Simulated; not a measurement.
## C2H7InS: molecular dynamics (part 1 of 2)

C2H7InS, computed with RKS PBE-d4/def2-SVP.

The geometry comes from this level: PBE0-D4/def2-TZVP. Figures and captions count atoms from 1; the log counts them from 0 in places.

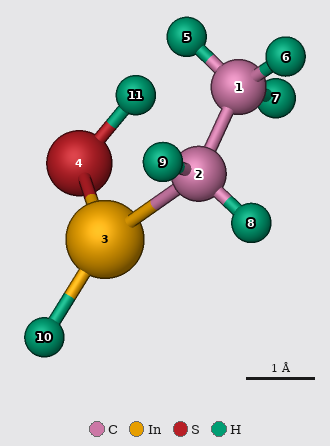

**Figure 1.** The structure as given in the input (ball-and-stick view, seen at a tilt; atoms are numbered from 1 in the order of the input). Sticks mark near contacts. Bond lengths as drawn: C–C 1.52 Å, C–H 1.09 Å, C–In 2.16 Å, H–In 1.72 Å, H–S 1.34 Å and In–S 2.40 Å.

**The input**
```yaml
crystal:
  periodic: [false, false, false]
  atoms:
    - {symbol: C, position_ang: [-1.101162, 0.724639, 0.372824]}
    - {symbol: C, position_ang: [0.313028, 0.486356, 0.877910]}
    - {symbol: In, position_ang: [1.481109, -0.858491, -0.339393]}
    - {symbol: S, position_ang: [0.337071, -1.753024, -2.251806]}
    - {symbol: H, position_ang: [-1.678210, -0.202643, 0.325921]}
    - {symbol: H, position_ang: [-1.649215, 1.412227, 1.025160]}
    - {symbol: H, position_ang: [-1.107358, 1.159187, -0.630240]}
    - {symbol: H, position_ang: [0.874369, 1.423269, 0.940709]}
    - {symbol: H, position_ang: [0.307167, 0.070482, 1.889830]}
    - {symbol: H, position_ang: [3.098135, -1.417363, -0.195818]}
    - {symbol: H, position_ang: [-0.809533, -1.101740, -1.994497]}
basis:
  gaussian: {orbitals: def2-SVP}
hamiltonian: {xc: {name: PBE}, dispersion: d4}
md: {timestep: 0.5 fs, n_steps: 30, ensemble: nvt_nose_hoover, temperature: 300, initial_velocities: maxwell_boltzmann, seed: 745}
```

Command:
```bash
dft run in.yaml --threads 4 --pin off --events-out ev --progress --plain --max-ram 10444MiB
```

**What the program printed**
```
Functional definition: PBE
  name "PBE"
  cite "Perdew, Burke & Ernzerhof, Phys. Rev. Lett. 77, 3865 (1996) doi:10.1103/PhysRevLett.77.3865"
  parent pbe
  parameter kappa = 0.804
  parameter beta = 0.06672455060314922
  exchange = pbe_x(kappa = kappa, mu = beta*pi^2/3)
  correlation = pbe_c(beta = beta)
1243 factors; their error is unknown
mean field evaluation 1: about -18173.2700 eV, gradient 6.6e1 eV
mean field evaluation 2: about -18091.0767 eV, gradient 1.4e2 eV
mean field evaluation 4: about -18184.1700 eV, gradient 1.5e1 eV
mean field evaluation 8: about -18184.9225 eV, gradient 6.9e-2 eV
mean field evaluation 16: about -18184.8746 eV, gradient 8.5e-5 eV
mean field -18184.87464405 eV, -668.2818170180 hartree, gradient 2.9e-5 eV, S^2 0.000000; 0 other end points of the search recorded, 0 dependent functions left out
the calculation of the forces begins
reference -18184.87468888 eV, -668.2818186655 hartree; 28, 28 occupied and 79, 79 virtual orbitals, 1243 factors
md step     0: t =     0.00 fs  T =   300.0 K  F+E_penalty+E_count = -18185.10414986 eV  E_kin = 0.349002 eV  conserved = -18184.75514787 eV  (28 SCF iters)
these checks for a lower state are left out or cut short: starts, cluster_reference, orbital_swaps, neighbouring_geometries, increment
1243 factors; their error is unknown
mean field -18184.85885937 eV, -668.2812369419 hartree, gradient 1.7e-5 eV, S^2 0.000000; 0 other end points of the search recorded, 0 dependent functions left out
the calculation of the forces begins
reference -18184.85890420 eV, -668.2812385893 hartree; 28, 28 occupied and 79, 79 virtual orbitals, 1243 factors
md step     1: t =     0.50 fs  T =   286.6 K  F+E_penalty+E_count = -18185.08825443 eV  E_kin = 0.333386 eV  conserved = -18184.75486891 eV  (32 SCF iters, 3 dispersion substeps)
[... from here on the SCF iterations and repeated set-up lines of each step are left out, up to the last step ...]
md step     2: t =     1.00 fs  T =   255.8 K  F+E_penalty+E_count = -18185.05175915 eV  E_kin = 0.297618 eV  conserved = -18184.75414214 eV  (31 SCF iters, 3 dispersion substeps)
md step     3: t =     1.50 fs  T =   217.2 K  F+E_penalty+E_count = -18185.00597910 eV  E_kin = 0.252726 eV  conserved = -18184.75325670 eV  (31 SCF iters, 3 dispersion substeps)
md step     4: t =     2.00 fs  T =   182.3 K  F+E_penalty+E_count = -18184.96462934 eV  E_kin = 0.212086 eV  conserved = -18184.75255302 eV  (30 SCF iters, 3 dispersion substeps)
md step     5: t =     2.50 fs  T =   160.2 K  F+E_penalty+E_count = -18184.93862445 eV  E_kin = 0.186372 eV  conserved = -18184.75227054 eV  (32 SCF iters, 3 dispersion substeps)
md step     6: t =     3.00 fs  T =   154.7 K  F+E_penalty+E_count = -18184.93241586 eV  E_kin = 0.180002 eV  conserved = -18184.75244357 eV  (32 SCF iters, 3 dispersion substeps)
md step     7: t =     3.50 fs  T =   163.8 K  F+E_penalty+E_count = -18184.94338853 eV  E_kin = 0.190518 eV  conserved = -18184.75291690 eV  (32 SCF iters, 3 dispersion substeps)
md step     8: t =     4.00 fs  T =   181.2 K  F+E_penalty+E_count = -18184.96413000 eV  E_kin = 0.210741 eV  conserved = -18184.75345873 eV  (32 SCF iters, 3 dispersion substeps)
md step     9: t =     4.50 fs  T =   199.5 K  F+E_penalty+E_count = -18184.98592325 eV  E_kin = 0.232133 eV  conserved = -18184.75388886 eV  (32 SCF iters, 3 dispersion substeps)
md step    10: t =     5.00 fs  T =   212.8 K  F+E_penalty+E_count = -18185.00158049 eV  E_kin = 0.247580 eV  conserved = -18184.75413581 eV  (31 SCF iters, 3 dispersion substeps)
md step    11: t =     5.50 fs  T =   217.2 K  F+E_penalty+E_count = -18185.00671067 eV  E_kin = 0.252673 eV  conserved = -18184.75421339 eV  (31 SCF iters, 3 dispersion substeps)
md step    12: t =     6.00 fs  T =   211.3 K  F+E_penalty+E_count = -18184.99970540 eV  E_kin = 0.245769 eV  conserved = -18184.75415728 eV  (31 SCF iters, 3 dispersion substeps)
md step    13: t =     6.50 fs  T =   195.6 K  F+E_penalty+E_count = -18184.98131624 eV  E_kin = 0.227606 eV  conserved = -18184.75397682 eV  (32 SCF iters, 3 dispersion substeps)
md step    14: t =     7.00 fs  T =   172.9 K  F+E_penalty+E_count = -18184.95450173 eV  E_kin = 0.201156 eV  conserved = -18184.75365751 eV  (32 SCF iters, 3 dispersion substeps)
md step    15: t =     7.50 fs  T =   147.6 K  F+E_penalty+E_count = -18184.92454613 eV  E_kin = 0.171696 eV  conserved = -18184.75320477 eV  (32 SCF iters, 3 dispersion substeps)
md step    16: t =     8.00 fs  T =   125.9 K  F+E_penalty+E_count = -18184.89880721 eV  E_kin = 0.146502 eV  conserved = -18184.75270102 eV  (32 SCF iters, 3 dispersion substeps)
md step    17: t =     8.50 fs  T =   114.7 K  F+E_penalty+E_count = -18184.88528856 eV  E_kin = 0.133402 eV  conserved = -18184.75232175 eV  (30 SCF iters, 3 dispersion substeps)
md step    18: t =     9.00 fs  T =   118.7 K  F+E_penalty+E_count = -18184.88990235 eV  E_kin = 0.138119 eV  conserved = -18184.75226205 eV  (32 SCF iters, 3 dispersion substeps)
md step    19: t =     9.50 fs  T =   138.8 K  F+E_penalty+E_count = -18184.91355040 eV  E_kin = 0.161474 eV  conserved = -18184.75260742 eV  (32 SCF iters, 3 dispersion substeps)
md step    20: t =    10.00 fs  T =   170.4 K  F+E_penalty+E_count = -18184.95090914 eV  E_kin = 0.198257 eV  conserved = -18184.75325054 eV  (32 SCF iters, 3 dispersion substeps)
md step    21: t =    10.50 fs  T =   205.3 K  F+E_penalty+E_count = -18184.99207836 eV  E_kin = 0.238823 eV  conserved = -18184.75394035 eV  (31 SCF iters, 3 dispersion substeps)
md step    22: t =    11.00 fs  T =   234.4 K  F+E_penalty+E_count = -18185.02637193 eV  E_kin = 0.272735 eV  conserved = -18184.75442761 eV  (31 SCF iters, 3 dispersion substeps)
md step    23: t =    11.50 fs  T =   251.4 K  F+E_penalty+E_count = -18185.04612616 eV  E_kin = 0.292444 eV  conserved = -18184.75459225 eV  (31 SCF iters, 3 dispersion substeps)
md step    24: t =    12.00 fs  T =   253.7 K  F+E_penalty+E_count = -18185.04862487 eV  E_kin = 0.295193 eV  conserved = -18184.75446900 eV  (31 SCF iters, 3 dispersion substeps)
md step    25: t =    12.50 fs  T =   243.0 K  F+E_penalty+E_count = -18185.03569829 eV  E_kin = 0.282683 eV  conserved = -18184.75417972 eV  (31 SCF iters, 3 dispersion substeps)
md step    26: t =    13.00 fs  T =   223.0 K  F+E_penalty+E_count = -18185.01196333 eV  E_kin = 0.259416 eV  conserved = -18184.75383323 eV  (32 SCF iters, 3 dispersion substeps)
md step    27: t =    13.50 fs  T =   198.6 K  F+E_penalty+E_count = -18184.98313577 eV  E_kin = 0.231061 eV  conserved = -18184.75347472 eV  (32 SCF iters, 3 dispersion substeps)
md step    28: t =    14.00 fs  T =   175.0 K  F+E_penalty+E_count = -18184.95518824 eV  E_kin = 0.203579 eV  conserved = -18184.75311303 eV  (32 SCF iters, 3 dispersion substeps)
md step    29: t =    14.50 fs  T =   157.2 K  F+E_penalty+E_count = -18184.93401965 eV  E_kin = 0.182833 eV  conserved = -18184.75278774 eV  (32 SCF iters, 3 dispersion substeps)
these checks for a lower state are left out or cut short: starts, cluster_reference, orbital_swaps, neighbouring_geometries, increment
1243 factors; their error is unknown
mean field -18184.69773741 eV, -668.2753158189 hartree, gradient 1.9e-5 eV, S^2 0.000000; 0 other end points of the search recorded, 0 dependent functions left out
the calculation of the forces begins
reference -18184.69778230 eV, -668.2753174685 hartree; 28, 28 occupied and 79, 79 virtual orbitals, 1243 factors
1243 factors; their error is unknown
mean field evaluation 256: about -18184.7074 eV, gradient 3.5e0 eV
mean field -18184.69773741 eV, -668.2753158189 hartree, gradient 2.2e-5 eV, S^2 0.000000; 1 other end points of the search recorded, 0 dependent functions left out
the calculation of the forces begins
reference -18184.69778230 eV, -668.2753174685 hartree; 28, 28 occupied and 79, 79 virtual orbitals, 1243 factors
md step    30: t =    15.00 fs  T =   149.4 K  F+E_penalty+E_count = -18184.92472942 eV  E_kin = 0.173826 eV  conserved = -18184.75259788 eV  (30 SCF iters, 3 dispersion substeps)
```

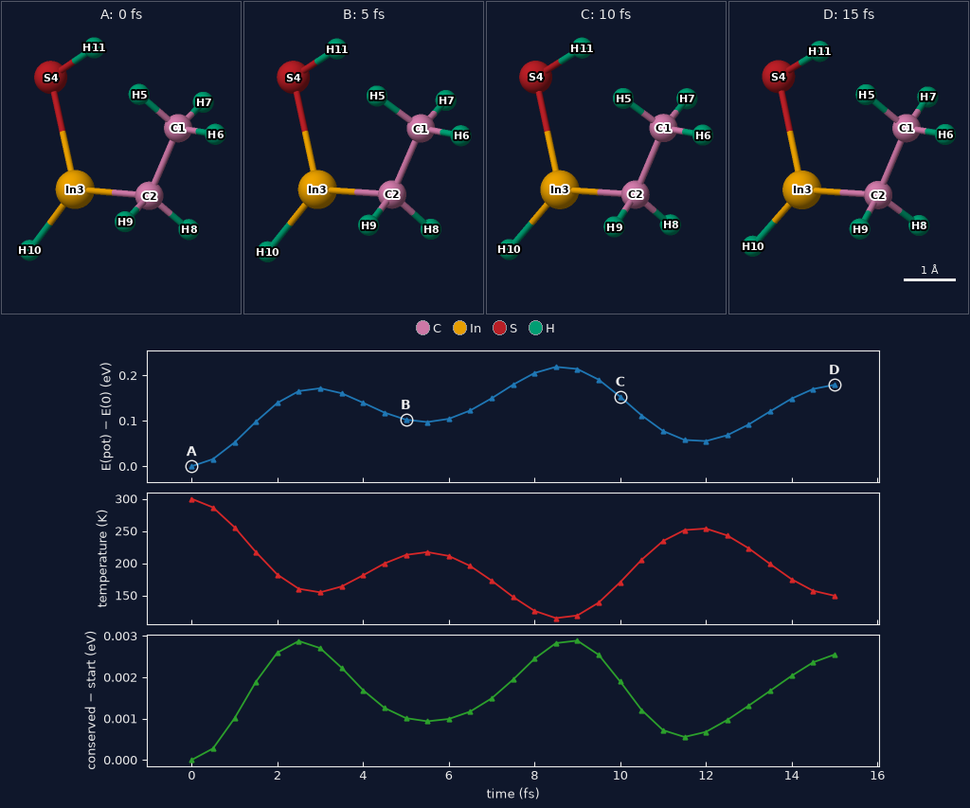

**Figure 2.** Frames of the molecular dynamics (ball-and-stick, seen at a tilt) above the curves, on which the letters mark them. The trajectory kept here has 31 frames over 15 fs. The temperature starts at 300 K, ranges from 115 to 300 K and averages 182 K over the second half. The potential energy ends 0.179 eV above its first value. The conserved quantity stays within 0.0029 eV. After an unweighted best fit of the last frame on the first, the root-mean-square displacement is 0.12 Å.

```
Total energy: -18184.92477431 eV, -668.2836592711 hartree
Atom 0 at    -1.143517     0.736887     0.420676 Å, force    -0.891263    -1.465668     0.503757 eV/Å
Atom 1 at     0.308952     0.518389     0.845638 Å, force     0.681816     1.329137    -0.163886 eV/Å
Atom 2 at     1.485920    -0.864012    -0.331756 Å, force    -0.506720    -0.136490    -0.067248 eV/Å
Atom 3 at     0.340079    -1.751201    -2.285303 Å, force     1.806076    -1.072853    -0.617993 eV/Å
Atom 4 at    -1.793494    -0.226222     0.496177 Å, force     0.950108     1.012857    -0.123052 eV/Å
Atom 5 at    -1.691624     1.455560     1.069210 Å, force     0.198704     0.174270    -0.066832 eV/Å
Atom 6 at    -1.229872     1.068637    -0.622636 Å, force    -0.017553     0.200261    -0.300735 eV/Å
Atom 7 at     0.945517     1.480068     0.684686 Å, force    -0.885124    -0.955948     0.361428 eV/Å
Atom 8 at     0.424611     0.252494     1.919194 Å, force    -0.047457     0.022541    -0.094020 eV/Å
Atom 9 at     3.028643    -1.516899    -0.212724 Å, force     0.685086    -0.190546     0.084960 eV/Å
Atom 10 at    -0.738838    -1.126937    -1.963026 Å, force    -1.973673     1.082440     0.483621 eV/Å
Dipole moment:    -0.062494     0.347645     0.422233 e Å
```

**Trajectory as extended XYZ (Å, eV, eV/Å), 31 frames, from step=0 to step=30**
```
11
Properties=species:S:1:pos:R:3:forces:R:3 step=0 time_fs=0.0 energy=-18185.10415 temperature=300.0
C    -1.1012    0.7246    0.3728    0.3327  -0.0656   0.1047
C     0.3130    0.4864    0.8779   -0.2900  -0.0348  -0.2228
In    1.4811   -0.8585   -0.3394    0.2232   0.0225   0.1605
S     0.3371   -1.7530   -2.2518    0.2277  -0.4307  -0.4737
H    -1.6782   -0.2026    0.3259   -0.3210  -0.4603  -0.0306
H    -1.6492    1.4122    1.0252   -0.2990   0.3478   0.3173
H    -1.1074    1.1592   -0.6302   -0.0333   0.2263  -0.5126
H     0.8744    1.4233    0.9407    0.3255   0.4605   0.0279
H     0.3072    0.0705    1.8898    0.0355  -0.2312   0.5135
H     3.0981   -1.4174   -0.1958    0.2363  -0.0945   0.0034
H    -0.8095   -1.1017   -1.9945   -0.4376   0.2599   0.1125
11
Properties=species:S:1:pos:R:3:forces:R:3 step=1 time_fs=0.5 energy=-18185.08825 temperature=286.6
C    -1.1020    0.7264    0.3744    0.1564  -0.6654   0.3034
C     0.3104    0.4859    0.8766    0.0369   0.3703  -0.3355
In    1.4811   -0.8586   -0.3392    0.3176  -0.0406   0.1593
S     0.3369   -1.7526   -2.2525    0.6875  -0.6862  -0.5762
H    -1.6771   -0.2196    0.3309   -0.1229  -0.0071  -0.0055
H    -1.6444    1.4164    1.0234   -0.3793   0.3749   0.3965
H    -1.1101    1.1550   -0.6210   -0.0356   0.3314  -0.8268
H     0.8884    1.4288    0.9265    0.0830   0.1157   0.0292
H     0.3132    0.0762    1.8866    0.0283  -0.2626   0.6448
H     3.1057   -1.4261   -0.1959    0.1267  -0.0493  -0.0032
H    -0.7929   -1.1103   -1.9956   -0.8986   0.5189   0.2139
11
Properties=species:S:1:pos:R:3:forces:R:3 step=2 time_fs=1.0 energy=-18185.05176 temperature=255.8
C    -1.1028    0.7281    0.3760   -0.0219  -1.1755   0.4822
C     0.3079    0.4856    0.8752    0.3579   0.7305  -0.4030
In    1.4811   -0.8586   -0.3389    0.4106  -0.1039   0.1572
S     0.3369   -1.7522   -2.2532    1.1201  -0.9265  -0.6746
H    -1.6762   -0.2365    0.3358    0.0521   0.4179   0.0146
H    -1.6406    1.4216    1.0226   -0.4308   0.3691   0.4412
H    -1.1130    1.1515   -0.6138   -0.0393   0.4096  -1.0796
H     0.9025    1.4346    0.9124   -0.1571  -0.2108   0.0404
H     0.3193    0.0812    1.8848    0.0224  -0.2696   0.7191
H     3.1135   -1.4350   -0.1960    0.0181  -0.0037  -0.0093
H    -0.7783   -1.1176   -1.9962   -1.3321   0.7628   0.3119
11
Properties=species:S:1:pos:R:3:forces:R:3 step=3 time_fs=1.5 energy=-18185.00598 temperature=217.2
C    -1.1036    0.7295    0.3777   -0.1928  -1.5521   0.6110
C     0.3054    0.4854    0.8737    0.6565   1.0187  -0.4146
In    1.4811   -0.8587   -0.3387    0.4991  -0.1661   0.1543
S     0.3369   -1.7519   -2.2540    1.4739  -1.1224  -0.7568
H    -1.6753   -0.2524    0.3408    0.1913   0.7868   0.0293
H    -1.6377    1.4276    1.0229   -0.4500   0.3273   0.4467
H    -1.1159    1.1490   -0.6091   -0.0438   0.4481  -1.2360
H     0.9164    1.4399    0.8983   -0.3777  -0.4937   0.0605
H     0.3255    0.0856    1.8848    0.0161  -0.2502   0.7264
H     3.1214   -1.4439   -0.1961   -0.0864   0.0412  -0.0147
H    -0.7670   -1.1231   -1.9961   -1.6862   0.9622   0.3941
11
Properties=species:S:1:pos:R:3:forces:R:3 step=4 time_fs=2.0 energy=-18184.96463 temperature=182.3
C    -1.1045    0.7306    0.3795   -0.3515  -1.7731   0.6652
C     0.3030    0.4853    0.8721    0.9228   1.2224  -0.3665
In    1.4811   -0.8588   -0.3385    0.5807  -0.2261   0.1507
S     0.3370   -1.7516   -2.2548    1.6981  -1.2450  -0.8106
H    -1.6738   -0.2665    0.3458    0.2895   1.0843   0.0389
H    -1.6360    1.4343    1.0243   -0.4371   0.2503   0.4129
H    -1.1190    1.1477   -0.6075   -0.0484   0.4392  -1.2720
H     0.9293    1.4440    0.8845   -0.5675  -0.7187   0.0875
H     0.3316    0.0895    1.8865    0.0080  -0.2058   0.6653
H     3.1290   -1.4527   -0.1963   -0.1842   0.0841  -0.0194
H    -0.7597   -1.1263   -1.9950   -1.9104   1.0883   0.4481
11
Properties=species:S:1:pos:R:3:forces:R:3 step=5 time_fs=2.5 energy=-18184.93862 temperature=160.2
C    -1.1054    0.7313    0.3815   -0.4946  -1.8375   0.6334
C     0.3008    0.4856    0.8705    1.1509   1.3406  -0.2634
In    1.4811   -0.8588   -0.3382    0.6534  -0.2832   0.1464
S     0.3372   -1.7515   -2.2557    1.7569  -1.2738  -0.8262
H    -1.6717   -0.2779    0.3509    0.3462   1.3038   0.0443
H    -1.6353    1.4417    1.0266   -0.3957   0.1436   0.3444
H    -1.1222    1.1473   -0.6088   -0.0518   0.3823  -1.1819
H     0.9408    1.4464    0.8708   -0.7198  -0.8793   0.1189
H     0.3379    0.0928    1.8898   -0.0034  -0.1411   0.5432
H     3.1363   -1.4613   -0.1965   -0.2732   0.1243  -0.0231
H    -0.7569   -1.1269   -1.9928   -1.9687   1.1203   0.4640
11
Properties=species:S:1:pos:R:3:forces:R:3 step=6 time_fs=3.0 energy=-18184.93242 temperature=154.7
C    -1.1064    0.7317    0.3836   -0.6175  -1.7599   0.5205
C     0.2988    0.4861    0.8688    1.3374   1.3799  -0.1176
In    1.4811   -0.8589   -0.3380    0.7157  -0.3369   0.1416
S     0.3376   -1.7514   -2.2567    1.6407  -1.2033  -0.7996
H    -1.6688   -0.2862    0.3561    0.3632   1.4438   0.0462
H    -1.6355    1.4494    1.0297   -0.3324   0.0157   0.2495
H    -1.1254    1.1479   -0.6130   -0.0534   0.2846  -0.9794
H     0.9507    1.4466    0.8574   -0.8315  -0.9745   0.1521
H     0.3441    0.0958    1.8945   -0.0187  -0.0630   0.3747
H     3.1428   -1.4695   -0.1968   -0.3520   0.1610  -0.0260
H    -0.7589   -1.1249   -1.9895   -1.8516   1.0526   0.4381
11
Properties=species:S:1:pos:R:3:forces:R:3 step=7 time_fs=3.5 energy=-18184.94339 temperature=163.8
C    -1.1076    0.7317    0.3858   -0.7139  -1.5647   0.3450
C     0.2972    0.4869    0.8671    1.4795   1.3498   0.0546
In    1.4812   -0.8590   -0.3378    0.7666  -0.3868   0.1363
S     0.3381   -1.7515   -2.2577    1.3698  -1.0444  -0.7342
H    -1.6650   -0.2911    0.3615    0.3425   1.5043   0.0454
H    -1.6365    1.4572    1.0335   -0.2549  -0.1228   0.1383
H    -1.1289    1.1491   -0.6195   -0.0526   0.1589  -0.6940
H     0.9585    1.4446    0.8444   -0.9007  -1.0051   0.1849
H     0.3502    0.0986    1.9000   -0.0375   0.0206   0.1785
H     3.1486   -1.4774   -0.1971   -0.4196   0.1937  -0.0281
H    -0.7653   -1.1203   -1.9852   -1.5793   0.8964   0.3734
11
Properties=species:S:1:pos:R:3:forces:R:3 step=8 time_fs=4.0 energy=-18184.96413 temperature=181.2
C    -1.1089    0.7314    0.3881   -0.7760  -1.2785   0.1331
C     0.2958    0.4879    0.8654    1.5735   1.2600   0.2352
In    1.4812   -0.8591   -0.3375    0.8057  -0.4328   0.1304
S     0.3387   -1.7516   -2.2587    0.9873  -0.8216  -0.6389
H    -1.6603   -0.2924    0.3669    0.2858   1.4856   0.0424
H    -1.6382    1.4647    1.0376   -0.1714  -0.2610   0.0214
H    -1.1324    1.1508   -0.6277   -0.0495   0.0205  -0.3628
H     0.9642    1.4401    0.8318   -0.9262  -0.9725   0.2153
H     0.3563    0.1015    1.9059   -0.0592   0.1022  -0.0260
H     3.1533   -1.4849   -0.1975   -0.4753   0.2220  -0.0294
H    -0.7755   -1.1135   -1.9800   -1.1948   0.6761   0.2792
11
Properties=species:S:1:pos:R:3:forces:R:3 step=9 time_fs=4.5 energy=-18184.98592 temperature=199.5
C    -1.1103    0.7308    0.3904   -0.7955  -0.9255  -0.0889
C     0.2947    0.4892    0.8637    1.6152   1.1180   0.4084
In    1.4813   -0.8592   -0.3373    0.8326  -0.4746   0.1238
S     0.3394   -1.7518   -2.2599    0.5458  -0.5645  -0.5259
H    -1.6550   -0.2901    0.3725    0.1939   1.3869   0.0377
H    -1.6402    1.4715    1.0417   -0.0891  -0.3889  -0.0911
H    -1.1361    1.1525   -0.6368   -0.0445  -0.1164  -0.0223
H     0.9676    1.4333    0.8197   -0.9066  -0.8779   0.2414
H     0.3622    0.1046    1.9118   -0.0821   0.1755  -0.2211
H     3.1569   -1.4918   -0.1979   -0.5188   0.2457  -0.0300
H    -0.7885   -1.1051   -1.9741   -0.7509   0.4215   0.1679
```

Timing: the run behind this (11 atoms in its input) took 34 s of wall time on 4 threads of AMD EPYC 7B13. The host was shared, so the time is rough. The program was a development build.
